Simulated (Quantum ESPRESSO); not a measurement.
# How cutoff, mesh and threshold together moves the magnetism of GdB2, part 2 of 2

Two starts of GdB2 are run at each rung of cutoff, mesh and threshold together.

Quantum ESPRESSO 7.5; PBE; plane waves with SSSP 1.3 efficiency PBE potentials, no spin-orbit coupling (settings of the first rung).

So far, largest spin moment in the atom's sphere (μB): step 2 (rung 1, start ferro +) 6.96; step 3 (rung 1, start antiferro q=(0,0,1/2) +-) 6.95; step 4 (rung 2, start ferro +) 6.98; step 5 (rung 2, start antiferro q=(0,0,1/2) +-) 6.94.

## Step 6: Rung 3, start ferro +

Contents of pw.in:

```
&CONTROL
  calculation = 'scf'
  prefix = 'pwscf'
  outdir = './tmp'
  pseudo_dir = './pseudo'
  disk_io = 'nowf'
  tprnfor = .true.
  tstress = .true.
/
&SYSTEM
  ibrav = 0
  nat = 3
  ntyp = 2
  ecutwfc = 50
  ecutrho = 400
  nbnd = 23
  occupations = 'smearing'
  smearing = 'fd'
  degauss = 0.00367493
  nspin = 2
  starting_magnetization(1) = 0.3889
  starting_magnetization(2) = 0
/
&ELECTRONS
  conv_thr = 6d-09
  electron_maxstep = 150
  mixing_beta = 0.3
/
ATOMIC_SPECIES
Gd    157.2500 Gd.paw.z_18.atompaw.wentzcovitch.v1.2.upf
B      10.8100 b_pbe_v1.4.uspp.F.UPF
CELL_PARAMETERS angstrom
   3.3150000000    0.0000000000    0.0000000000
  -1.6575000000    2.8708742135    0.0000000000
   0.0000000000    0.0000000000    3.9360000000
ATOMIC_POSITIONS crystal
Gd      0.0000000000    0.0000000000    0.0000000000
B       0.3333333333    0.6666666667    0.5000000000
B       0.6666666667    0.3333333333    0.5000000000
K_POINTS automatic
10 10 10 0 0 0
```

Started as:

```bash
$ OMP_NUM_THREADS=1 mpirun -n 2 pw.x -nk 2 -in pw.in > pw.out
```

Output:

```text
     [... lines left out ...]
Program PWSCF v.7.5 starts
     [... lines left out ...]
     number of atoms/cell      =            3
     [... lines left out ...]
     number of electrons       =        24.00
     number of Kohn-Sham states=           23
     kinetic-energy cutoff     =      50.0000  Ry
     charge density cutoff     =     400.0000  Ry
     scf convergence threshold =      6.0E-09
     [... lines left out ...]
     24 Sym. Ops., with inversion, found
     [... lines left out ...]
     number of k points=    84  Fermi-Dirac smearing, width (Ry)=  0.0037
     [... lines left out ...]
     iteration # 12     ecut=    50.00 Ry     beta= 0.30
     [... lines left out ...]
     Magnetic moment per site  (integrated on atomic sphere of radius R)
     atom   1 (R=0.342)  charge= 15.1856  magn=  6.9713
     atom   2 (R=0.238)  charge=  1.5389  magn= -0.0100
     atom   3 (R=0.238)  charge=  1.5389  magn= -0.0100
     [... lines left out ...]
     the Fermi energy is    14.1153 ev
!    total energy              =    -696.89077819 Ry
     estimated scf accuracy    <          3.9E-09 Ry
     smearing contrib. (-TS)   =      -0.00085221 Ry
     [... lines left out ...]
     total magnetization       =     7.21 Bohr mag/cell
     absolute magnetization    =     7.27 Bohr mag/cell
     convergence has been achieved in  12 iterations
     [... lines left out ...]
     Total force =     0.000000     Total SCF correction =     0.000000
     [... lines left out ...]
          total   stress  (Ry/bohr**3)                   (kbar)     P=       -7.15
     [... lines left out ...]
```

Wall time 81 s (2 MPI ranks of Arm Neoverse V1, shared host); peak memory 0.54 GiB.

Read from the output:

* magnetization: 7.211 μB
* final state: ferromagnetic
* largest moment: 6.971 μB

## Step 7: Rung 3, start antiferro q=(0,0,1/2) +-

Contents of pw.in:

```
&CONTROL
  calculation = 'scf'
  prefix = 'pwscf'
  outdir = './tmp'
  pseudo_dir = './pseudo'
  disk_io = 'nowf'
  tprnfor = .true.
  tstress = .true.
/
&SYSTEM
  ibrav = 0
  nat = 6
  ntyp = 3
  ecutwfc = 50
  ecutrho = 400
  nbnd = 34
  occupations = 'smearing'
  smearing = 'fd'
  degauss = 0.00367493
  nspin = 2
  starting_magnetization(1) = 0.3889
  starting_magnetization(2) = -0.3889
  starting_magnetization(3) = 0
/
&ELECTRONS
  conv_thr = 1.2d-08
  electron_maxstep = 150
  mixing_beta = 0.3
/
ATOMIC_SPECIES
Gd1   157.2500 Gd.paw.z_18.atompaw.wentzcovitch.v1.2.upf
Gd2   157.2500 Gd.paw.z_18.atompaw.wentzcovitch.v1.2.upf
B      10.8100 b_pbe_v1.4.uspp.F.UPF
CELL_PARAMETERS angstrom
   3.3150000000    0.0000000000    0.0000000000
  -1.6575000000    2.8708742135    0.0000000000
   0.0000000000    0.0000000000    7.8720000000
ATOMIC_POSITIONS crystal
Gd1     0.0000000000    0.0000000000    0.0000000000
Gd2     0.0000000000    0.0000000000    0.5000000000
B       0.3333333333    0.6666666667    0.2500000000
B       0.3333333333    0.6666666667    0.7500000000
B       0.6666666667    0.3333333333    0.2500000000
B       0.6666666667    0.3333333333    0.7500000000
K_POINTS automatic
10 10 5 0 0 0
```

Output:

```text
     [... lines left out ...]
Program PWSCF v.7.5 starts
     [... lines left out ...]
     number of atoms/cell      =            6
     [... lines left out ...]
     number of electrons       =        48.00
     number of Kohn-Sham states=           34
     kinetic-energy cutoff     =      50.0000  Ry
     charge density cutoff     =     400.0000  Ry
     scf convergence threshold =      1.2E-08
     [... lines left out ...]
     24 Sym. Ops., with inversion, found
     [... lines left out ...]
     number of k points=    42  Fermi-Dirac smearing, width (Ry)=  0.0037
     [... lines left out ...]
     iteration # 16     ecut=    50.00 Ry     beta= 0.30
     [... lines left out ...]
     Magnetic moment per site  (integrated on atomic sphere of radius R)
     atom   1 (R=0.342)  charge= 15.1839  magn=  6.9442
     atom   2 (R=0.342)  charge= 15.1839  magn= -6.9442
     atom   3 (R=0.238)  charge=  1.5395  magn= -0.0000
     atom   4 (R=0.238)  charge=  1.5395  magn= -0.0000
     atom   5 (R=0.238)  charge=  1.5395  magn= -0.0000
     atom   6 (R=0.238)  charge=  1.5395  magn= -0.0000
     [... lines left out ...]
     the Fermi energy is    14.1026 ev
!    total energy              =   -1393.77999920 Ry
     estimated scf accuracy    <          3.4E-09 Ry
     smearing contrib. (-TS)   =      -0.00186418 Ry
     [... lines left out ...]
     total magnetization       =    -0.00 Bohr mag/cell
     absolute magnetization    =    14.37 Bohr mag/cell
     convergence has been achieved in  16 iterations
     [... lines left out ...]
     Total force =     0.000006     Total SCF correction =     0.000085
     [... lines left out ...]
          total   stress  (Ry/bohr**3)                   (kbar)     P=       -6.16
     [... lines left out ...]
```

Wall time 3.7 min (2 MPI ranks); peak memory 0.96 GiB; 7.4 min of CPU time.

This step gave:

- magnetization: 0 μB
- final state: antiferromagnetic
- largest moment: 6.944 μB

## Step 8: Rung 4, start ferro +

Contents of pw.in:

```
&CONTROL
  calculation = 'scf'
  prefix = 'pwscf'
  outdir = './tmp'
  pseudo_dir = './pseudo'
  disk_io = 'nowf'
  tprnfor = .true.
  tstress = .true.
/
&SYSTEM
  ibrav = 0
  nat = 3
  ntyp = 2
  ecutwfc = 65
  ecutrho = 520
  nbnd = 23
  occupations = 'smearing'
  smearing = 'fd'
  degauss = 0.00367493
  nspin = 2
  starting_magnetization(1) = 0.3889
  starting_magnetization(2) = 0
/
&ELECTRONS
  conv_thr = 3d-10
  electron_maxstep = 150
  mixing_beta = 0.3
/
ATOMIC_SPECIES
Gd    157.2500 Gd.paw.z_18.atompaw.wentzcovitch.v1.2.upf
B      10.8100 b_pbe_v1.4.uspp.F.UPF
CELL_PARAMETERS angstrom
   3.3150000000    0.0000000000    0.0000000000
  -1.6575000000    2.8708742135    0.0000000000
   0.0000000000    0.0000000000    3.9360000000
ATOMIC_POSITIONS crystal
Gd      0.0000000000    0.0000000000    0.0000000000
B       0.3333333333    0.6666666667    0.5000000000
B       0.6666666667    0.3333333333    0.5000000000
K_POINTS automatic
12 12 12 0 0 0
```

Output:

```text
     [... lines left out ...]
Program PWSCF v.7.5 starts
     [... lines left out ...]
     number of atoms/cell      =            3
     [... lines left out ...]
     number of electrons       =        24.00
     number of Kohn-Sham states=           23
     kinetic-energy cutoff     =      65.0000  Ry
     charge density cutoff     =     520.0000  Ry
     scf convergence threshold =      3.0E-10
     [... lines left out ...]
     24 Sym. Ops., with inversion, found
     [... lines left out ...]
     number of k points=   133  Fermi-Dirac smearing, width (Ry)=  0.0037
     [... lines left out ...]
     iteration # 15     ecut=    65.00 Ry     beta= 0.30
     [... lines left out ...]
     Magnetic moment per site  (integrated on atomic sphere of radius R)
     atom   1 (R=0.342)  charge= 15.1857  magn=  6.9746
     atom   2 (R=0.238)  charge=  1.5390  magn= -0.0104
     atom   3 (R=0.238)  charge=  1.5390  magn= -0.0104
     [... lines left out ...]
     the Fermi energy is    14.1125 ev
!    total energy              =    -696.89122386 Ry
     estimated scf accuracy    <          2.1E-11 Ry
     smearing contrib. (-TS)   =      -0.00086506 Ry
     [... lines left out ...]
     total magnetization       =     7.22 Bohr mag/cell
     absolute magnetization    =     7.28 Bohr mag/cell
     convergence has been achieved in  15 iterations
     [... lines left out ...]
     Total force =     0.000000     Total SCF correction =     0.000000
     [... lines left out ...]
          total   stress  (Ry/bohr**3)                   (kbar)     P=       -9.57
     [... lines left out ...]
```

Wall time 3.5 min (2 MPI ranks); peak memory 0.83 GiB; 7.1 min of CPU time.

This step gave:

```yaml
magnetization: 7.22 μB
final_state: ferromagnetic
largest_moment: 6.975 μB
```

## Step 9: Rung 4, start antiferro q=(0,0,1/2) +-

Contents of pw.in:

```
&CONTROL
  calculation = 'scf'
  prefix = 'pwscf'
  outdir = './tmp'
  pseudo_dir = './pseudo'
  disk_io = 'nowf'
  tprnfor = .true.
  tstress = .true.
/
&SYSTEM
  ibrav = 0
  nat = 6
  ntyp = 3
  ecutwfc = 65
  ecutrho = 520
  nbnd = 34
  occupations = 'smearing'
  smearing = 'fd'
  degauss = 0.00367493
  nspin = 2
  starting_magnetization(1) = 0.3889
  starting_magnetization(2) = -0.3889
  starting_magnetization(3) = 0
/
&ELECTRONS
  conv_thr = 6d-10
  electron_maxstep = 150
  mixing_beta = 0.3
/
ATOMIC_SPECIES
Gd1   157.2500 Gd.paw.z_18.atompaw.wentzcovitch.v1.2.upf
Gd2   157.2500 Gd.paw.z_18.atompaw.wentzcovitch.v1.2.upf
B      10.8100 b_pbe_v1.4.uspp.F.UPF
CELL_PARAMETERS angstrom
   3.3150000000    0.0000000000    0.0000000000
  -1.6575000000    2.8708742135    0.0000000000
   0.0000000000    0.0000000000    7.8720000000
ATOMIC_POSITIONS crystal
Gd1     0.0000000000    0.0000000000    0.0000000000
Gd2     0.0000000000    0.0000000000    0.5000000000
B       0.3333333333    0.6666666667    0.2500000000
B       0.3333333333    0.6666666667    0.7500000000
B       0.6666666667    0.3333333333    0.2500000000
B       0.6666666667    0.3333333333    0.7500000000
K_POINTS automatic
12 12 6 0 0 0
```

Output:

```text
     [... lines left out ...]
Program PWSCF v.7.5 starts
     [... lines left out ...]
     number of atoms/cell      =            6
     [... lines left out ...]
     number of electrons       =        48.00
     number of Kohn-Sham states=           34
     kinetic-energy cutoff     =      65.0000  Ry
     charge density cutoff     =     520.0000  Ry
     scf convergence threshold =      6.0E-10
     [... lines left out ...]
     24 Sym. Ops., with inversion, found
     [... lines left out ...]
     number of k points=    76  Fermi-Dirac smearing, width (Ry)=  0.0037
     [... lines left out ...]
     iteration # 18     ecut=    65.00 Ry     beta= 0.30
     [... lines left out ...]
     Magnetic moment per site  (integrated on atomic sphere of radius R)
     atom   1 (R=0.342)  charge= 15.1838  magn=  6.9345
     atom   2 (R=0.342)  charge= 15.1838  magn= -6.9344
     atom   3 (R=0.238)  charge=  1.5397  magn=  0.0000
     atom   4 (R=0.238)  charge=  1.5397  magn=  0.0000
     atom   5 (R=0.238)  charge=  1.5397  magn=  0.0000
     atom   6 (R=0.238)  charge=  1.5397  magn=  0.0000
     [... lines left out ...]
     the Fermi energy is    14.0824 ev
!    total energy              =   -1393.78079260 Ry
     estimated scf accuracy    <          3.7E-10 Ry
     smearing contrib. (-TS)   =      -0.00192323 Ry
     [... lines left out ...]
     total magnetization       =     0.00 Bohr mag/cell
     absolute magnetization    =    14.33 Bohr mag/cell
     convergence has been achieved in  18 iterations
     [... lines left out ...]
     Total force =     0.000001     Total SCF correction =     0.000015
     [... lines left out ...]
          total   stress  (Ry/bohr**3)                   (kbar)     P=       -6.69
     [... lines left out ...]
```

The job ended after 9.1 min (2 MPI ranks; peak memory 1.5 GiB; 18 min of CPU time).

This step gave:

* magnetization: 0 μB
* final state: antiferromagnetic
* largest moment: 6.934 μB

## Step 10: A faulty input

As a test, an input with a fault in it is run.

Contents of pw.in:

```
&CONTROL
  calculation = 'scf'
  prefix = 'pwscf'
  outdir = './tmp'
  pseudo_dir = './pseudo'
  disk_io = 'nowf'
  tprnfor = .true.
  tstress = .true.
/
&SYSTEM
  ibrav = 0
  nat = 3
  ntyp = 2
  ecutwfc = 50
  ecutrho = 400
  nbnd = 23
  occupations = 'smearing'
  smearing = 'fd'
  degauss = 0.00367493
  nspin = 2
  starting_magnetization(1) = 0.3889
  starting_magnetization(2) = 0
/
&ELECTRONS
  conv_thr = 6d-09
  electron_maxstep = 60
  mixing_beta = 0.3
/
ATOMIC_SPECIES
Gd    157.2500 Gd.paw.z_18.atompaw.wentzcovitch.v1.2.upf
B      10.8100 b_pbe_v1.4.uspp.F.UPF
CELL_PARAMETERS angstrom
   3.3150000000    0.0000000000    0.0000000000
  -1.6575000000    2.8708742135    0.0000000000
   0.0000000000    0.0000000000    3.9360000000
ATOMIC_POSITIONS crystal
Gd      0.0000000000    0.0000000000    0.0000000000
B       0.3333333333    0.6666666667    0.5000000000
B       0.6666666667    0.3333333333    0.5000000000
K_POINTS automatic
12 12 12 0 0 0
HUBBARD {ortho-atomic}
U Gd-6f 5.0
```

Output:

```text
     [... lines left out ...]
Program PWSCF v.7.5 starts
     [... lines left out ...]
     Error in routine determine_hubbard_occ (1):
     Mismatch between the requested and available manifolds
 %%%%%%%%%%%%%%%%%%%%%%%%%%%%%%%%%%%%%%%%%%%%%%%%%%%%%%%%%%%%%%%%%%%%%%%%%%%%%%
     stopping ...
```

It took 0.72 s on 2 MPI ranks; peak memory 0.05 GiB.

The input was rejected at the start.

The program's message: “determine_hubbard_occ (1): Mismatch between the requested and available manifolds”

The fault put into the input: a U on a shell that the file lacks.

## Step 11: The rungs together

Ladder, by row:

| rung | cutoff (eV) | mesh | state from the first start | state from the second start | second less first (meV a seeded atom) | moment, first (μB) | moment, second (μB) | CPU time (s) |
| --- | --- | --- | --- | --- | --- | --- | --- | --- |
| 1 | 381 | 4x4x4 | ferromagnetic | antiferromagnetic | 26.21 | 6.956 | 6.952 | 166.7 |
| 2 | 517 | 6x6x6 | ferromagnetic | antiferromagnetic | 18.71 | 6.98 | 6.943 | 232.3 |
| 3 | 680 | 10x10x10 | ferromagnetic | antiferromagnetic | 10.59 | 6.971 | 6.944 | 603.2 |
| 4 | 884 | 12x12x12 | ferromagnetic | antiferromagnetic | 11.26 | 6.975 | 6.934 | 1522 |

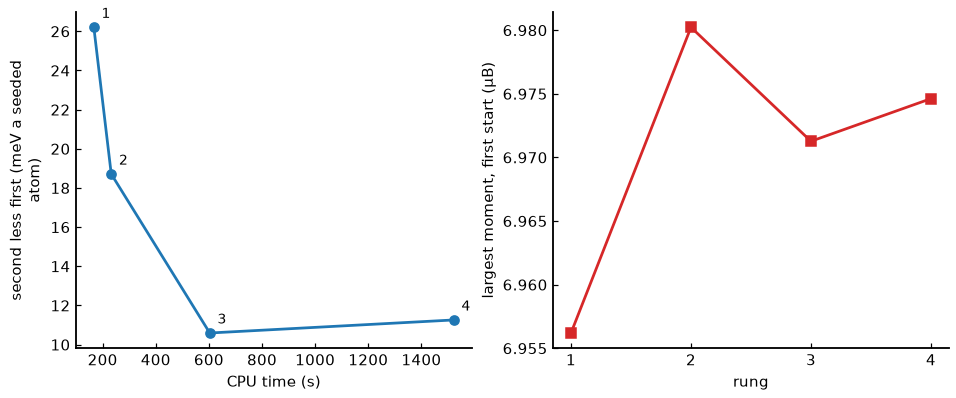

Result against cost, rungs numbered as in the table, and the moment by rung.

## Step 12: Outcome

```yaml
range_of_the_largest_moment_first_start: 6.96 to 6.98 μB; second start 6.93 to 6.95 μB
range_of_cpu_time: 2.8 min to 25 min
range_of_the_energy_difference: 10.6 to 26.2 meV a seeded atom
first_rung_that_agrees_with_the_last_margins_below: 3
```

**Reading.** From rung 3 on the states are those of the last rung, the moments stay within 0.05 μB of it and the difference within 1 meV; rung 3 took 40 % of its CPU time. The 4f shell is half filled, so the spin-only picture is fair. Without a U the 4f states are treated as itinerant, which they seldom are.

[Logs and program files are shortened in this print: banners, set-up blocks, solver, clock and traceback lines can be left out without a mark of their own.]

[Logs are printed without paths, hosts, clocks, repeated set-up lines and the standing remarks that a program may print on its own settings, such as how far it seeks lower states.]

[Hosts, paths, dates, database ids (printed as entryN), source tags and the programs' standing remarks are cut or masked in the printed files.]

[Where a cell is said to come from a database of computed structures, the database is the Materials Project.]
